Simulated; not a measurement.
**Charge state +1 of V_O in CaO (Fm-3m)**

Aim: the structure, spin and electronic states of V_O in CaO (Fm-3m) with charge +1. The model is a cell of 54 host atoms with 1 O taken out.

Program: an electronic-structure code. Level of theory: plane-wave PAW DFT, r2SCAN; relaxation and single points of a defect supercell at fixed charge in a uniform background. Results are calculated unless marked as measured.

### Step 1. Set-up

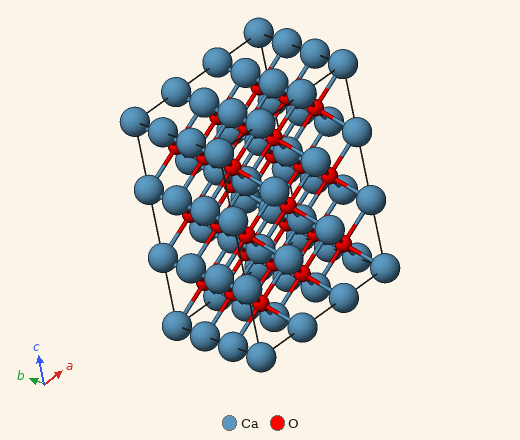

The cell as given, slightly off an axis (calcium blue, oxygen red). Bonds to atoms that aren't drawn are left out. Some periodic images of atoms are drawn too.

The cell holds 53 atoms: 27 Ca and 26 O. Cell: a = 9.867 Å, b = 9.867 Å, c = 9.867 Å, α = 60.0°, β = 60.0°, γ = 60.0°. It derives from CaO (space group Fm-3m). Nearest the centre at fractional (0.500, 0.500, 0.500): Ca46 at 2.33 Å, Ca50 at 2.33 Å, Ca34 at 2.33 Å, Ca28 at 2.33 Å, Ca44 at 2.33 Å, Ca32 at 2.33 Å, O31 at 3.29 Å, O22 at 3.29 Å. The cell carries charge +1.

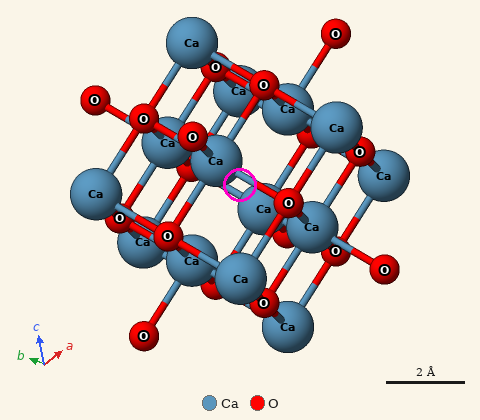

The atoms within 5 Å of the centre. A ring marks the centre wherever it is empty.

As a file:

```xyz
53
Lattice="0.0000 6.9773 6.9773 6.9773 0.0000 6.9773 6.9773 6.9773 0.0000" Properties=species:S:1:pos:R:3 pbc="T T T"
Ca    0.0000    0.0000    0.0000
O     2.3258    2.3258    2.3258
Ca    2.3258    2.3258    0.0000
O     4.6515    4.6515    2.3258
Ca    4.6515    4.6515    0.0000
O     6.9773    6.9773    2.3258
Ca    2.3258    0.0000    2.3258
O     4.6515    2.3258    4.6515
Ca    4.6515    2.3258    2.3258
O     6.9773    4.6515    4.6515
Ca    6.9773    4.6515    2.3258
O     9.3030    6.9773    4.6515
Ca    4.6515    0.0000    4.6515
O     6.9773    2.3258    6.9773
Ca    6.9773    2.3258    4.6515
O     9.3030    4.6515    6.9773
Ca    9.3030    4.6515    4.6515
O    11.6288    6.9773    6.9773
Ca    0.0000    2.3258    2.3258
O     2.3258    4.6515    4.6515
Ca    2.3258    4.6515    2.3258
O     4.6515    6.9773    4.6515
Ca    4.6515    6.9773    2.3258
O     6.9773    9.3030    4.6515
Ca    2.3258    2.3258    4.6515
O     4.6515    4.6515    6.9773
Ca    4.6515    4.6515    4.6515
Ca    6.9773    6.9773    4.6515
O     9.3030    9.3030    6.9773
Ca    4.6515    2.3258    6.9773
O     6.9773    4.6515    9.3030
Ca    6.9773    4.6515    6.9773
O     9.3030    6.9773    9.3030
Ca    9.3030    6.9773    6.9773
O    11.6288    9.3030    9.3030
Ca    0.0000    4.6515    4.6515
O     2.3258    6.9773    6.9773
Ca    2.3258    6.9773    4.6515
O     4.6515    9.3030    6.9773
Ca    4.6515    9.3030    4.6515
O     6.9773   11.6288    6.9773
Ca    2.3258    4.6515    6.9773
O     4.6515    6.9773    9.3030
Ca    4.6515    6.9773    6.9773
O     6.9773    9.3030    9.3030
Ca    6.9773    9.3030    6.9773
O     9.3030   11.6288    9.3030
Ca    4.6515    4.6515    9.3030
O     6.9773    6.9773   11.6288
Ca    6.9773    6.9773    9.3030
O     9.3030    9.3030   11.6288
Ca    9.3030    9.3030    9.3030
O    11.6288   11.6288   11.6288
```

The host's dielectric constants go in as inputs: 3.85 for the electrons alone, 16.67 with the ions, computed on the host (DFPT, PBEsol, on the r2SCAN cell), and a cell off the functional's own equilibrium shifts the ionic part.

The relaxed host is scaled by −3.0 % along all axes; the dielectric constants are those of the unstrained host.

The cell's shortest repeat is 9.9 Å.

The total moment is held at 1 μB.

### Step 2. Relaxation, r2SCAN

Random displacements of about 0.05 Å break the site symmetry at the start, so that the relaxation can reach a distorted minimum if there is one. Forces are taken at one point at (¼, ¼, ¼). The cell holds 1 electron fewer than the neutral one, with a uniform background that keeps it neutral on the whole. The electron count is odd, so at least one spin is unpaired; this run locks the moment at 1 μB.

File qp1_M1.relax/input.yaml:

```yaml
crystal:
  lattice:
    - [0.0, 2.32576162, 2.32576162]
    - [2.32576162, 0.0, 2.32576162]
    - [2.32576162, 2.32576162, 0.0]
  atoms:
    - { symbol: Ca, position: [0.0, 0.0, 0.0] }
    - { symbol: O, position: [0.5, 0.5, 0.5] }
  supercell: [3, 3, 3]
  defects: [{ vacancy: 27 }]
total_charge: 1
basis:
  ecutwfc: 500
  xc_grid: 2
hamiltonian:
  xc: r2scan
  pseudopotentials: { kind: paw, paw: { folder: soft_1 } }
kpoints:
  mp_grid: { grid: [1, 1, 1], shift: [0.25, 0.25, 0.25] }
magnetization:
  spin_polarized: true
  initial_magnetization: 1
  spin_locking: { lock_magnetization: hard }
scf:
  occupations: { method: fixed }
  max_iter: 80
output:
  forces: true
  charged_corrections: { epsilon: 3.85, static_epsilon: 16.67 }
relax:
  f_tol: 0.02
  max_steps: 80
  random_displacement: { amplitude: 0.05, seed: 619 }
checkpoint:
  write: "../qp1_M1.relax.run"
  compress: false
  write_wavefunctions: true
  write_every: 100000
```

On the command line:

```console
dft run input.yaml --threads 4 --pin off --max-ram 15073MiB --backend cpu --events-out ev --progress --plain --runs-dir out
```

Numbers of over 12 decimals in the logs are rounded to 6 here.

Log:

```text
[... repeated set-up lines and file paths are left out, and long positions are rounded to six places ...]
Warning: This run holds its total moment fixed (magnetization.spin_locking.lock_magnetization: hard) and mixes its density by anderson or broyden (scf.mixing.algorithm, typed or taken by auto). [...]
Engine: dft, aarch64-unknown-linux-gnu
Pseudopotentials: kind: paw
Pseudopotential: Ca, paw, valence charge 10, recommended cutoff 500 eV (meta_gga), soft_1/Ca.paw
Pseudopotential: O, paw, valence charge 6, recommended cutoff 500 eV (meta_gga), soft_1/O.paw
Functional definition: r2SCAN
  parameter k0 = 0.174
  parameter k1 = 0.065
  parameter a1 = 4.9479
  exchange = r2scan_x(k0 = k0, k1 = k1, a1 = a1)
  correlation = r2scan_c
Crystal: 53 atoms, lattice volume = 679.343 Å³
Basis set: ecut = 500 eV, 17153 PW (Γ), exchange–correlation on 144×144×144 points (8 copies of the dense FFT grid, shifted against one another)
Bands: 266, of which v1, the nominal top of the filled ones, is band 213 counted from 1 (212 counted from 0)
Symmetry: 1 space group operations
k-points: 1
Non-local potential: Ca, projectors of the file, l = 0: 3, l = 1: 2, l = 2: 2
Non-local potential: O, projectors of the file, l = 0: 2, l = 1: 2, l = 2: 1
PAW form: soft (Blöchl's): semilocal exchange-correlation on the pseudo side does not see the compensation charge
PAW frozen core: Ca, regenerated for the run's functional (the file was generated under x = pbe(κ = 0.804, μ = 0.219515), c = pbe(β = 0.066725))
PAW frozen core: O, regenerated for the run's functional (the file was generated under x = pbe(κ = 0.804, μ = 0.219515), c = pbe(β = 0.066725))
PAW one-centre angular grid: Ca, 302 points (default); XC on 160 Gauss nodes
PAW one-centre angular grid: O, 302 points (default); XC on 160 Gauss nodes
Initial density: superposition of atomic densities (chi_scale 0.1, normalization cell, long waves kept (reshape's long-wave potential 0.32 eV rms))
Starting moments: Σ|m| = 1 μB on 53 of 53 sites
Initial wavefunctions: pseudopotential atomic-orbital guess
Functional: x = r2scan, c = r2scan; τ floored in thin density (d = 2e-4 eV/Å³)
SCF iter   1: F=—  HF=-64077.336246 eV  |F-HF|=—  |Δ(HF+E_count)|=         —  Δρ=4.23e-2 (↑4.21e-2 ↓4.23e-2)  dr2=4.35e1  dr2_τ=3.50e-1  dr2_m=5.92e-2  M=1.000 μB ∫|m|=1.060 μB  β_m=1.20  ethr=3.10e-3  ⟨swp⟩=11.0  Hψ=2320  notcnv=0  defer=100
preconditioner: auto → Resta (q_TF=auto, 2.523 Å⁻¹)  ε∞=3.2  [insulator: Δε(μ)=0.867 eV  Ē_g=18.684 eV  n_scr=168 (ndim 8)  ℏωp=27.4 eV  f_vac=0.000  ε∞_Penn≈3.2]
spin=Collinear: Resta preconditioning applied to the charge; magnetization (m = ρ↑ − ρ↓) channel mixes plain (no charge-response kernel on spin).
SCF iter   2: F=—  HF=-64074.196134 eV  |F-HF|=—  |Δ(HF+E_count)|=    3.14e0  Δρ=2.03e-2 (↑2.03e-2 ↓2.02e-2)  dr2=1.13e1  dr2_τ=1.85e-1  dr2_m=1.96e-3  M=1.000 μB ∫|m|=1.125 μB  β_m=1.20  ethr=3.10e-3  ⟨swp⟩=4.0  Hψ=1303  notcnv=0  defer=100  κ⁻¹=1.0e0(r=1)
SCF iter   3: F=—  HF=-64073.837091 eV  |F-HF|=—  |Δ(HF+E_count)|=   3.59e-1  Δρ=1.26e-2 (↑1.26e-2 ↓1.26e-2)  dr2=4.62e0  dr2_τ=6.03e-2  dr2_m=2.12e-4  M=1.000 μB ∫|m|=1.087 μB  β_m=1.20  ethr=2.66e-3  ⟨swp⟩=3.0  Hψ=999  notcnv=0  defer=100  κ⁻¹=4.8e-2(r=2)
SCF iter   4: F=—  HF=-64074.958515 eV  |F-HF|=—  |Δ(HF+E_count)|=    1.12e0  Δρ=4.74e-3 (↑4.65e-3 ↓4.74e-3)  dr2=4.63e-1  dr2_τ=8.48e-3  dr2_m=5.28e-4  M=1.000 μB ∫|m|=1.042 μB  β_m=1.20  ethr=1.09e-3  ⟨swp⟩=2.5  Hψ=877  notcnv=0  defer=100  κ⁻¹=8.0e-3(r=3)
SCF iter   5: F=—  HF=-64075.087179 eV  |F-HF|=—  |Δ(HF+E_count)|=   1.29e-1  Δρ=2.95e-3 (↑2.95e-3 ↓2.95e-3)  dr2=1.24e-1  dr2_τ=3.61e-3  dr2_m=2.97e-5  M=1.000 μB ∫|m|=1.033 μB  β_m=1.20  ethr=1.09e-4  ⟨swp⟩=4.0  Hψ=872  notcnv=0  defer=102  κ⁻¹=1.1e-3(r=4)
SCF iter   6: F=—  HF=-64075.124781 eV  |F-HF|=—  |Δ(HF+E_count)|=   3.76e-2  Δρ=6.05e-4 (↑6.05e-4 ↓5.89e-4)  dr2=5.88e-3  dr2_τ=1.59e-4  dr2_m=8.86e-5  M=1.000 μB ∫|m|=1.032 μB  β_m=1.20  ethr=2.92e-5  ⟨swp⟩=2.5  Hψ=768  notcnv=0  defer=102  κ⁻¹=1.7e-4(r=5)
SCF iter   7: F=—  HF=-64075.125931 eV  |F-HF|=—  |Δ(HF+E_count)|=   1.15e-3  Δρ=2.64e-4 (↑2.64e-4 ↓2.59e-4)  dr2=7.18e-4  dr2_τ=4.83e-5  dr2_m=6.61e-6  M=1.000 μB ∫|m|=1.030 μB  β_m=1.20  ethr=1.38e-6  ⟨swp⟩=2.5  Hψ=673  notcnv=0  defer=103  κ⁻¹=2.5e-5(r=6)
SCF iter   8: F=—  HF=-64075.126544 eV  |F-HF|=—  |Δ(HF+E_count)|=   6.13e-4  Δρ=1.73e-4 (↑1.73e-4 ↓1.73e-4)  dr2=2.70e-4  dr2_τ=2.06e-5  dr2_m=1.86e-6  M=1.000 μB ∫|m|=1.030 μB  β_m=1.20  ethr=1.69e-7  ⟨swp⟩=3.0  Hψ=833  notcnv=0  defer=103  κ⁻¹=4.3e-6(r=7)
SCF iter   9: F=—  HF=-64075.127007 eV  |F-HF|=—  |Δ(HF+E_count)|=   4.62e-4  Δρ=4.26e-5 (↑3.91e-5 ↓4.26e-5)  dr2=1.92e-5  dr2_τ=9.67e-7  dr2_m=2.37e-7  M=1.000 μB ∫|m|=1.030 μB  β_m=1.20  ethr=6.36e-8  ⟨swp⟩=2.0  Hψ=865  notcnv=0  defer=103  κ⁻¹=5.3e-7(r=8)
SCF iter  10: F=-64075.127009 eV  HF=-64075.127010 eV  |F-HF|=4.75e-7  |Δ(HF+E_count)|=   3.02e-6  Δρ=1.40e-5 (↑1.40e-5 ↓1.30e-5)  dr2=3.28e-6  dr2_τ=5.85e-8  dr2_m=2.93e-8  M=1.000 μB ∫|m|=1.030 μB  ethr=2.35e-9  ⟨swp⟩=3.0  Hψ=1391  notcnv=0
SCF 1 converged in 10 iterations: F = -64075.127009 eV  dr2 = 3.28e-6
  greatest PAW one-centre occupation: 0.995 electrons in one spin orbital (limit 2), on the Ca atom at site 49 (counted from 0), in its partial waves of l = 0
relax step   1: F+E_penalty+E_count = -64075.12700907 eV  Δ(F+E_penalty+E_count) = +0.000e0 eV  max|allowed force component| = 1.607e0 eV/Å  Δτ_max = 0.0000 Å  (10 SCF iters, dr2 threshold 1.00e-5 eV, accepted)
[... the SCF cycles and remarks between the steps are left out from here to the last step ...]
relax step   2: F+E_penalty+E_count = -64075.73337053 eV  Δ(F+E_penalty+E_count) = -6.064e-1 eV  max|allowed force component| = 1.486e0 eV/Å  Δτ_max = 0.1978 Å  (8 SCF iters, dr2 threshold 1.00e-4 eV, accepted)
relax step   3: F+E_penalty+E_count = -64076.22074046 eV  Δ(F+E_penalty+E_count) = -4.874e-1 eV  max|allowed force component| = 5.942e-2 eV/Å  Δτ_max = 0.1115 Å  (7 SCF iters, dr2 threshold 1.00e-4 eV, accepted)
relax step   4: F+E_penalty+E_count = -64076.22074494 eV  Δ(F+E_penalty+E_count) = -4.475e-6 eV  max|allowed force component| = 6.221e-2 eV/Å  Δτ_max = 0.0000 Å  (5 SCF iters, accepted)
SCF iter   1: F=—  HF=-64076.219777 eV  |F-HF|=—  |Δ(HF+E_count)|=         —  Δρ=2.48e-4 (↑2.46e-4 ↓2.48e-4)  dr2=1.69e-3  dr2_τ=4.34e-3  dr2_m=4.28e-6  M=1.000 μB ∫|m|=1.028 μB  β_m=1.20  ethr=6.66e-6  ⟨swp⟩=5.5  Hψ=1086  notcnv=0  defer=100
SCF iter   2: F=—  HF=-64076.223434 eV  |F-HF|=—  |Δ(HF+E_count)|=   3.66e-3  Δρ=1.59e-4 (↑1.56e-4 ↓1.59e-4)  dr2=7.63e-4  dr2_τ=1.12e-5  dr2_m=3.39e-7  M=1.000 μB ∫|m|=1.028 μB  β_m=1.20  ethr=3.97e-7  ⟨swp⟩=2.5  Hψ=1001  notcnv=0  defer=100  κ⁻¹=1.0e0(r=1)
SCF iter   3: F=—  HF=-64076.223257 eV  |F-HF|=—  |Δ(HF+E_count)|=   1.77e-4  Δρ=7.95e-5 (↑7.95e-5 ↓7.84e-5)  dr2=1.62e-4  dr2_τ=3.13e-6  dr2_m=2.17e-7  M=1.000 μB ∫|m|=1.027 μB  β_m=1.20  ethr=1.80e-7  ⟨swp⟩=2.0  Hψ=798  notcnv=0  defer=100  κ⁻¹=5.3e-2(r=2)
SCF iter   4: F=—  HF=-64076.223261 eV  |F-HF|=—  |Δ(HF+E_count)|=   3.67e-6  Δρ=3.44e-5 (↑3.43e-5 ↓3.44e-5)  dr2=1.92e-5  dr2_τ=5.81e-7  dr2_m=2.69e-8  M=1.000 μB ∫|m|=1.028 μB  β_m=1.20  ethr=3.81e-8  ⟨swp⟩=2.0  Hψ=809  notcnv=0  defer=94  κ⁻¹=1.6e-3(r=3)
SCF iter   5: F=—  HF=-64076.222578 eV  |F-HF|=—  |Δ(HF+E_count)|=   6.83e-4  Δρ=1.60e-5 (↑1.60e-5 ↓1.59e-5)  dr2=4.36e-6  dr2_τ=1.24e-7  dr2_m=2.30e-8  M=1.000 μB ∫|m|=1.028 μB  β_m=1.20  ethr=4.51e-9  ⟨swp⟩=2.0  Hψ=677  notcnv=0  defer=94  κ⁻¹=3.6e-4(r=4)
SCF iter   6: F=—  HF=-64076.222578 eV  |F-HF|=—  |Δ(HF+E_count)|=   5.59e-7  Δρ=5.48e-6 (↑5.00e-6 ↓5.48e-6)  dr2=5.20e-7  dr2_τ=1.36e-8  dr2_m=1.81e-8  M=1.000 μB ∫|m|=1.028 μB  β_m=1.20  ethr=1.03e-9  ⟨swp⟩=2.0  Hψ=834  notcnv=0  defer=94  κ⁻¹=1.0e-4(r=5)
SCF iter   7: F=—  HF=-64076.222578 eV  |F-HF|=—  |Δ(HF+E_count)|=   1.69e-8  Δρ=3.05e-6 (↑3.05e-6 ↓2.98e-6)  dr2=1.10e-7  dr2_τ=4.69e-9  dr2_m=6.38e-10  M=1.000 μB ∫|m|=1.028 μB  β_m=1.20  ethr=1.22e-10  ⟨swp⟩=2.0  Hψ=811  notcnv=0  defer=94  κ⁻¹=1.3e-5(r=6)
SCF iter   8: F=-64076.222578 eV  HF=-64076.222578 eV  |F-HF|=1.00e-8  |Δ(HF+E_count)|=   4.01e-8  Δρ=1.58e-6 (↑1.57e-6 ↓1.58e-6)  dr2=2.62e-8  dr2_τ=1.14e-9  dr2_m=8.88e-11  M=1.000 μB ∫|m|=1.028 μB  ethr=2.35e-11  ⟨swp⟩=3.0  Hψ=1336  notcnv=0
SCF 5 converged in 8 iterations: F = -64076.222578 eV  dr2 = 2.62e-8
relax step   5: F+E_penalty+E_count = -64076.22257841 eV  Δ(F+E_penalty+E_count) = -1.833e-3 eV  max|allowed force component| = 5.581e-3 eV/Å  Δτ_max = 0.0066 Å  (8 SCF iters, accepted)
NSCF: frozen V_eff on 1 k-points
the band table was solved once a step of the walk had ended and its energy, with any forces and stress, was formed, with the checks that follow a solve (2389 applications of the Hamiltonian). They found nothing against the state; [...]
iter 1 solved again at ethr=6.18e-12 eV; its pass at ethr=3.10e-3 eV (dr2=2.63e-8 eV) is discarded
SCF iter   1: F=—  HF=-64076.222578 eV  |F-HF|=—  |Δ(HF+E_count)|=         —  Δρ=1.59e-6 (↑1.57e-6 ↓1.59e-6)  dr2=2.62e-8  dr2_τ=1.14e-9  dr2_m=8.87e-11  M=1.000 μB ∫|m|=1.028 μB  β_m=1.20  ethr=6.18e-12  ⟨swp⟩=1.0  Hψ=1476  notcnv=0
SCF iter   2: F=-64076.222578 eV  HF=-64076.222578 eV  |F-HF|=7.12e-9  |Δ(HF+E_count)|=   5.75e-9  Δρ=1.14e-6 (↑1.14e-6 ↓1.13e-6)  dr2=1.43e-8  dr2_τ=6.49e-10  dr2_m=1.79e-12  M=1.000 μB ∫|m|=1.028 μB  ethr=6.17e-12  ⟨swp⟩=3.0  Hψ=967  notcnv=0
SCF 6 converged in 2 iterations: F = -64076.222578 eV  dr2 = 1.43e-8
NSCF: frozen V_eff on 1 k-points
the band table was solved once a step of the walk had ended and its energy, with any forces and stress, was formed, with the checks that follow a solve (1718 applications of the Hamiltonian). They found nothing against the state; [...]
SCF converged after 2 iterations
Stability not checked: this state was not tested for a lower state beside it, because the mixer in use, unlike msr1, does not test its closes by its own steps (another_mixer; see scf.mixing.algorithm and scf.lower_state_search)
Magnetization: 1.0000 μB (213.0000 up, 212.0000 down)
Absolute magnetization: 1.0307 μB (∫|ρ↑−ρ↓|, with the PAW one-centre terms)
Spin contamination: 0.0009 ħ² per cell (⟨S²⟩ above its minimum at these occupations)
Per-site moments (μB) at R_I (Å): [(0.000755227, 0.959286), (3.325381032475311e-5, 0.957937), (0.000511252, 0.957962), [... 50 left out ...]
Free energy (F): -64076.222578 eV
Harris-Foulkes:  -64076.222578 eV  (|F-HF|=7.12e-9)
Internal energy: -64076.222578 eV  (E = F + TS)
E sigma→0 (E₀):  -64076.222578 eV
Fermi energy:    10.230065 (↑ 10.230065, ↓ 8.303652) eV
--- Per-component energies (eV) ---
  E_band       = -2575.754669
  E_kinetic    = 11433.112039
  E_local      = -22998.150972  (includes V_loc(G=0)·N_el)
  E_nonlocal   = 3774.789364
  E_hartree    = 7712.777905
  E_xc         = -5349.201099
  E_vxc        = -7612.118570  (∫ρ·V_xc dr)
  E_paw        = -27813.510350  (= ΣΔE_a)
  E_vpaw       = -3061.886685  (= ΣTr[D̂ρ^β])
  E_aug_tail   = 0.007421  (compensation charges beyond the density's cutoff)
  E_vtau       = 462.936559  (kinetic-family band-sum trace: ∫τ·v_τ [+ j·A + Jᵃ·Aᵃ] dr)
  E_ewald      = -30829.258448
  E_core_change = -6.788439  (= ΣΔE_core)
  E_smearing   = -0.000000  (= −TS)
  E_closure    = -0.000000  (closes the sum)
  E_deformation_potential = 21.022550  (in the stress; not in F)
  Σ components = -64076.222578   (vs F -64076.222578, Δ=0.00e0)
--- Forces (eV/Å), atoms counted from 1 ---
  atom   1  Ca     0.00075786    -0.00005723    -0.00161110
  atom   2  O      0.00030956     0.00127511     0.00114619
  [... 9 atoms left out ...]
  atom  12  O     -0.00034096     0.00101221    -0.00119912
  [... 11 atoms left out ...]
  atom  24  O     -0.00103185    -0.00209928     0.00141556
  [... 3 atoms left out ...]
  atom  28  Ca    -0.00325966     0.00576500     0.00029925
  atom  29  O      0.00049098     0.00051536    -0.00052030
  [... 2 atoms left out ...]
  atom  32  Ca     0.00186070     0.00096653     0.00280487
  [... 1 atom left out ...]
  atom  34  Ca     0.00039659    -0.00205661     0.00252900
  [... 9 atoms left out ...]
  atom  44  Ca     0.00597231     0.00508642    -0.00230864
  atom  45  O     -0.00025446     0.00027460    -0.00106447
  atom  46  Ca    -0.00403799    -0.00450278    -0.00289498
  [... 3 atoms left out ...]
  atom  50  Ca     0.00252755    -0.00223184    -0.00461557
  [... 3 atoms left out ...]
  max |Σ_I F_I| component: 3.12e-2 eV/Å
--- Charged-cell corrections in eV (Makov–Payne, q = +1.000 e, ε = 16.670) ---
  F (periodic)     = -64076.222578  (uncorrected; the corrections below are reported, never added to it)
  E_corr1          = +0.141904  (monopole, q²α_M/2εL)
  F Makov-Payne    = -64076.080674  (F + E_corr1; no measured alignment; for a localised charge, not one spread in a band: unchecked)
  no potential alignment in this run, which stands beside a crystal: run the host's input off dft write-host-input, and read the two finished runs by dft place-levels (neither reads a slab, a wire or a sheet, whose cell leaves a vacuum)
--- Band table (eV) ---
  k-point 0 ↑: bands = ["-30.3790", "-30.3392", "-30.3351", "-30.3350", [... 258 left out ...] "17.2750", "17.2752", "17.3354", "17.3356"]
  k-point 0 ↓: bands = ["-30.3450", "-30.3056", "-30.3006", "-30.3005", [... 258 left out ...] "17.2907", "17.2908", "17.3522", "17.3524"]
--- Relaxed structure (5 steps of the walk, 5 accepted, 0 SCFs on fresh bases) ---
  F+E_penalty+E_count = -64076.22257841 eV   max|allowed force component| = 5.581e-3 eV/Å
  atoms:
    - { symbol: Ca, position: [-0.000456, -0.000352, 0.000795] }
    - { symbol: O, position: [0.165920, 0.166105, 0.167292] }
    [... 9 atoms left out ...]
    - { symbol: O, position: [0.168838, 0.499672, 0.831458] }
    [... 11 atoms left out ...]
    - { symbol: O, position: [0.499478, 0.169031, 0.831496] }
    [... 3 atoms left out ...]
    - { symbol: Ca, position: [0.327075, 0.327349, 0.673019] }
    - { symbol: O, position: [0.499540, 0.499694, 0.831473] }
    [... 2 atoms left out ...]
    - { symbol: Ca, position: [0.327130, 0.671816, 0.328490] }
    [... 1 atom left out ...]
    - { symbol: Ca, position: [0.327309, 0.671963, 0.673208] }
    [... 9 atoms left out ...]
    - { symbol: Ca, position: [0.671716, 0.327286, 0.328393] }
    - { symbol: O, position: [0.830137, 0.499731, 0.500876] }
    - { symbol: Ca, position: [0.671878, 0.327453, 0.673234] }
    [... 3 atoms left out ...]
    - { symbol: Ca, position: [0.671921, 0.672026, 0.328595] }
    [... 3 atoms left out ...]
```

Elapsed: 2.3 min, on 4 threads of Arm Neoverse V2, shared host; peak memory 2.9 GiB.

[end of part 1 of 2]

[Logs are printed without paths, hosts, clocks, repeated set-up lines and the standing remarks that a program may print on its own settings, such as how far it seeks lower states.]

[Hosts, paths, dates, database ids (printed as entryN), source tags and the programs' standing remarks are cut or masked in the printed files.]

[A defect's name tells the site on which it was built; relaxed atoms can leave that site.]

[For some hosts the program warned that the k-mesh of the response run may be too coarse for force constants and the static dielectric constant; such warnings are not shown here.]
